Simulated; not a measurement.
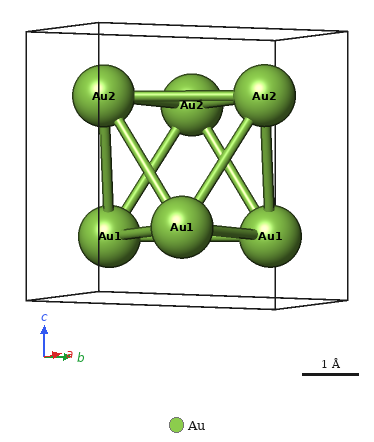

*The structure as given in the input (ball-and-stick view of the cell 2 times as large as that of the calculation, set on its symmetry axes, seen at an oblique angle; atoms are numbered from 1 in the order of the input).*

Near neighbours in the crystal (not all of them lie inside the picture): Au has 12 Au at 2.82 to 2.97 Å.

# Single-point calculation of Au

Au (2 atoms in the cell), computed with DFT r2SCAN, scalar-relativistic, plane waves, PAW, no spin polarisation.

The structure derives from a Materials Project entry. It belongs to a series of runs on one base structure; here: structure listed in a database for this formula (Cmcm, No. 63). Figures and captions count atoms from 1; the log counts them from 0 in places.

**Input**
```yaml
crystal:
  lattice:
    - [1.411309965, -2.555933025, 0.0]
    - [1.411309965, 2.555933025, 0.0]
    - [0.0, 0.0, 4.89316961]
  atoms:
    - { symbol: Au, position: [0.66532797, 0.33467203, 0.25] }
    - { symbol: Au, position: [0.33467203, 0.66532797, 0.75] }
basis:
  ecutwfc: 500
kpoints:
  mp_grid: { grid: [8, 8, 4] }
hamiltonian:
  xc: r2scan
scf:
  occupations: { method: gaussian, width: 0.1 }
  lower_state_search: "off"
output:
  forces: true
  stress: true
  eigenvalues: true
```

Machine: 1 thread of an x86-64 CPU, shared host.

**Output**
```
Engine: dft, x86_64-unknown-linux-gnu
Pseudopotentials: kind: paw
Pseudopotential: Au, paw, valence charge 19, recommended cutoff 500 eV (meta_gga), Au.paw
Functional definition: r2SCAN
  parameter k0 = 0.174
  parameter k1 = 0.065
  parameter a1 = 4.9479
  exchange = r2scan_x(k0 = k0, k1 = k1, a1 = a1)
  correlation = r2scan_c
Crystal: 2 atoms, lattice volume = 35.301 Å³
Basis set: ecut = 500 eV, 889 PW (Γ), exchange–correlation on 96×96×144 points (64 copies of the dense FFT grid, shifted against one another)
Bands: 23, of which v1, the nominal top of the filled ones, is band 19 counted from 1 (18 counted from 0)
Symmetry: 8 space group operations
Space group: Cmcm (ITA 63), of the structure as read, at distance tolerance 3.3e-5 Å
k-points: 63 of 256
Non-local potential: Au, projectors of the file, l = 0: 3, l = 1: 2, l = 2: 2, l = 3: 1
PAW form: soft (Blöchl's): semilocal exchange-correlation on the pseudo side does not see the compensation charge
PAW frozen core: Au, regenerated for the run's functional (the file was generated under x = pbe(κ = 0.804, μ = 0.2195149727645171), c = pbe(β = 0.06672455060314922))
PAW one-centre angular grid: Au, 590 points (default); XC on 160 Gauss nodes
Initial density: superposition of atomic densities (neutral atoms: chi_scale 0, normalization atom), corrected by the library's trained network
Initial wavefunctions: pseudopotential atomic-orbital guess
Functional: x = r2scan, c = r2scan; τ floored in thin density (d = 2e-4 eV/Å³)
SCF iter   1: F=-26326.939780 eV  HF=-26326.996337 eV  |F-HF|=5.66e-2  |Δ(HF+E_count)|=         —  Δρ=1.56e-2  dr2=8.71e-2  dr2_τ=6.59e-3  ethr=1.77e-3  ⟨swp⟩=4.9  Hψ=5738  notcnv=0
preconditioner: auto → none  [insulator: Δε(μ)=0.125 eV  Ē_g=11.429 eV  σ=0.100 eV  W_gap=0.61  n_scr=10 (ndim 8)  ℏωp=29.3 eV  f_vac=0.000  D(μ)=0.77/eV (n_scr^D=2)  ε∞_Penn≈7.6]
SCF iter   2: F=-26326.976613 eV  HF=-26326.980272 eV  |F-HF|=3.66e-3  |Δ(HF+E_count)|=   1.61e-2  Δρ=5.94e-3  dr2=6.42e-3  dr2_τ=4.84e-3  ethr=2.29e-4  ⟨swp⟩=2.0  Hψ=3082  notcnv=0  defer=14
SCF iter   3: F=-26326.979587 eV  HF=-26326.979508 eV  |F-HF|=7.88e-5  |Δ(HF+E_count)|=   7.65e-4  Δρ=2.41e-3  dr2=7.34e-4  dr2_τ=9.16e-5  ethr=1.69e-5  ⟨swp⟩=2.1  Hψ=2426  notcnv=0  defer=14
SCF iter   4: F=-26326.979640 eV  HF=-26326.979639 eV  |F-HF|=1.53e-6  |Δ(HF+E_count)|=   1.31e-4  Δρ=1.88e-4  dr2=4.36e-6  dr2_τ=1.45e-6  ethr=1.93e-6  ⟨swp⟩=2.5  Hψ=2727  notcnv=0  defer=14
SCF iter   5: F=-26326.979633 eV  HF=-26326.979632 eV  |F-HF|=1.87e-7  |Δ(HF+E_count)|=   6.39e-6  Δρ=4.88e-5  dr2=2.77e-7  dr2_τ=3.71e-8  ethr=1.15e-8  ⟨swp⟩=2.0  Hψ=2298  notcnv=0  defer=14
SCF iter   6: F=-26326.979633 eV  HF=-26326.979633 eV  |F-HF|=4.12e-9  |Δ(HF+E_count)|=   2.88e-7  Δρ=6.84e-6  dr2=1.35e-8  dr2_τ=3.93e-9  ethr=2.63e-10  ⟨swp⟩=5.9  Hψ=6064  notcnv=0
SCF 1 converged in 6 iterations: F = -26326.979633 eV  dr2 = 1.35e-8
  greatest PAW one-centre occupation: 1.003 electrons in one spin orbital (limit 2), on the Au atom at site 1 (counted from 0), in its partial waves of l = 0
```

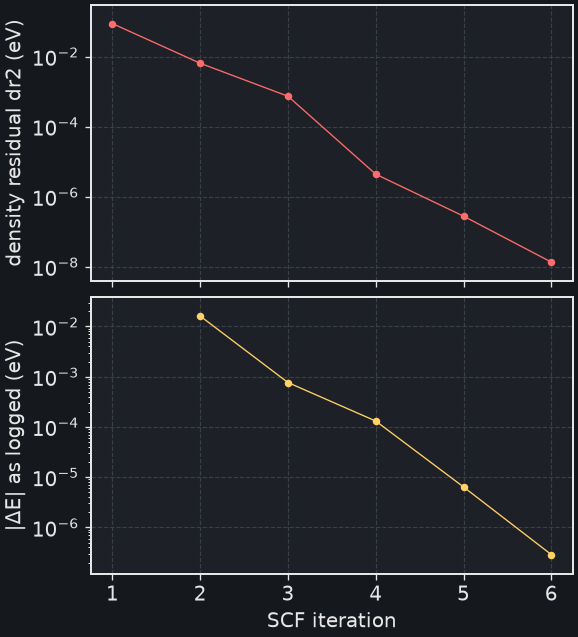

*Convergence of the self-consistent field: density residual dr2 and size of the energy change against the SCF iteration.*

The residual falls at every step.

```
SCF converged after 6 iterations
Free energy (F): -26326.979633 eV
Harris-Foulkes:  -26326.979633 eV  (|F-HF|=4.12e-9)
Internal energy: -26326.975295 eV  (E = F + TS)
E sigma→0 (E₀):  -26326.977464 eV
Entropy (-TS):   -0.004337 eV (-2.169 meV/atom)
Fermi energy:    19.502814 eV
--- Per-component energies (eV) ---
  E_band       = -482.509061
  E_kinetic    = 1210.764639
  E_local      = -3529.824357  (includes V_loc(G=0)·N_el)
  E_nonlocal   = 151.994779
  E_hartree    = 1503.388524
  E_xc         = -435.906290
  E_vxc        = -613.056644  (∫ρ·V_xc dr)
  E_paw        = -19462.681096  (= ΣΔE_a)
  E_vpaw       = -751.004569  (= ΣTr[D̂ρ^β])
  E_aug_tail   = 0.001363  (compensation charges beyond the density's cutoff)
  E_vtau       = 41.836630  (kinetic-family band-sum trace: ∫τ·v_τ [+ j·A + Jᵃ·Aᵃ] dr)
  E_ewald      = -5764.360211
  E_core_change = -0.352647  (= ΣΔE_core)
  E_smearing   = -0.004337  (= −TS)
  E_closure    = -0.000000  (closes the sum)
  Σ components = -26326.979633   (vs F -26326.979633, Δ=0.00e0)
--- Forces (eV/Å), atoms counted from 1 ---
  atom   1  Au     0.00000000     0.00848643     0.00000000
  atom   2  Au     0.00000000    -0.00848643    -0.00000000
  max |Σ_I F_I| component: 0.00e0 eV/Å
--- Stress (GPa, compression-positive) ---
       -1.452397       0.000000      -0.000000
        0.000000       2.279747       0.000000
       -0.000000       0.000000      -0.304650
  P = ⅓ Tr σ = 0.1742 GPa (1.742 kbar)
--- Band table (eV; the first three rows and the last of 63) ---
  k-point 0: bands = ["-87.9673", "-87.9586", "-38.9134", "-38.7875", "-38.7634", "-38.7518", "-38.7343", "-38.7265", "9.8350", "12.1394", "14.5132", "14.5678", "14.9129", "15.1614", "15.4161", "15.8048", "15.9584", "17.1364", "17.1913", "18.6713", "22.0079", "34.7759", "35.7129"]
  k-point 1: bands = ["-87.9661", "-87.9599", "-38.8874", "-38.7840", "-38.7670", "-38.7611", "-38.7478", "-38.7302", "10.3290", "12.0907", "14.4421", "14.5206", "14.7850", "15.0742", "15.2918", "16.0938", "16.2734", "16.3996", "17.0314", "17.1122", "25.2898", "33.8020", "35.6474"]
  k-point 2: bands = ["-87.9630", "-87.9630", "-38.8244", "-38.8244", "-38.7755", "-38.7755", "-38.7391", "-38.7391", "11.4734", "11.4734", "14.5593", "14.5593", "14.6614", "14.6614", "15.0991", "15.0991", "16.6539", "16.6539", "16.7886", "16.7886", "30.2173", "30.2173", "35.0697"]
  k-point 62: bands = ["-87.9557", "-87.9557", "-38.9184", "-38.9184", "-38.8116", "-38.8116", "-38.7869", "-38.7869", "12.4839", "12.4839", "13.4984", "13.4984", "16.1181", "16.1181", "17.0070", "17.0070", "17.5495", "17.5495", "19.9798", "19.9798", "23.1536", "23.1536", "32.7747"]
```

**Results in brief**

```tsv
quantity	value
outcome	converged
space group (tolerance 0.01 Å)	Cmcm (63)
electrons treated	38
free energy	−26326.9796 eV
Fermi energy	19.503 eV
gap on the k-point mesh	none (metallic)
pressure	0.17 GPa
largest force (length of the vector)	0.008 eV/Å
wall time	2.9 s
peak memory	0.59 GiB
```

**Remarks**

Spin–orbit coupling is left out, which matters for Au.
